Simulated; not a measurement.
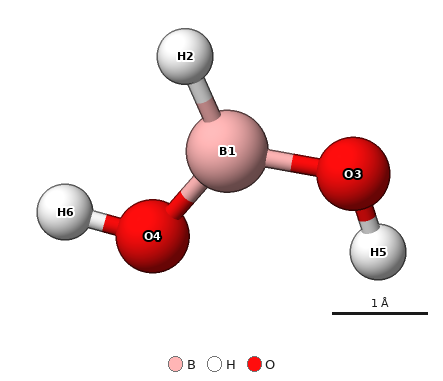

**Figure 1.** The input geometry (ball-and-stick view, seen at a tilt; atoms are numbered from 1 in the order of the input). Bond lengths as drawn: B–H 1.20 Å, B–O 1.35 to 1.36 Å and H–O 0.96 Å.

# Single-point calculation of BH3O2

BH3O2, computed with RKS r2SCAN-D4/def2-TZVPP.

The geometry comes from this level: PBE0-D4/def2-TZVP.

The input
```yaml
crystal:
  periodic: [false, false, false]
  atoms:
    - {symbol: B, position_ang: [0.762162, -0.212172, 0.130508]}
    - {symbol: H, position_ang: [0.937938, 0.313866, 1.192259]}
    - {symbol: O, position_ang: [-0.449907, -0.085059, -0.458004]}
    - {symbol: O, position_ang: [1.737573, -0.928716, -0.497425]}
    - {symbol: H, position_ang: [-0.494025, -0.540664, -1.304891]}
    - {symbol: H, position_ang: [2.558447, -0.961660, -0.003918]}
basis:
  gaussian: {orbitals: def2-TZVPP}
hamiltonian: {xc: r2scan, dispersion: d4}
```

Run on 4 threads of Intel Xeon @ 2.50GHz, 180 GiB of memory available, shared host.

Run as:
```bash
dft run in.yaml --threads 4 --pin off --events-out ev --progress --plain --max-ram 9574MiB
```

What the program printed
```
Functional definition: r2SCAN
  name "r2SCAN"
  cite "Furness, Kaplan, Ning, Perdew & Sun, J. Phys. Chem. Lett. 11, 8208 (2020) doi:10.1021/acs.jpclett.0c02405"
  cite "Furness, Kaplan, Ning, Perdew & Sun, J. Phys. Chem. Lett. 11, 9248 (2020) doi:10.1021/acs.jpclett.0c03077"
  parent r2scan
  parameter k0 = 0.174
  parameter k1 = 0.065
  parameter a1 = 4.9479
  exchange = r2scan_x(k0 = k0, k1 = k1, a1 = a1)
  correlation = r2scan_c
648 factors; their error is unknown
mean field evaluation 1: about -4813.9270 eV, gradient 7.0e1 eV
mean field evaluation 2: about -4799.3075 eV, gradient 1.1e2 eV
mean field evaluation 4: about -4821.6161 eV, gradient 3.1e0 eV
mean field evaluation 8: about -4821.6329 eV, gradient 3.2e-1 eV
mean field -4821.63303570 eV, -177.1917458418 hartree, gradient 3.3e-5 eV, S^2 0.000000; 0 other end points of the search recorded, 0 dependent functions left out
reference -4821.63304589 eV, -177.1917462160 hartree; 12, 12 occupied and 123, 123 virtual orbitals, 648 factors
Total energy: -4821.64583380 eV, -177.1922161632 hartree
```

Results in brief

```csv
quantity,value
outcome,converged
total energy,−4821.6458 eV
mean-field energy,−4821.6330 eV
dispersion energy,−0.0128 eV
SCF solution under orbital rotations,stable
wall time,2 s (CPU time 5.2 s)
peak memory,0.43 GiB
```
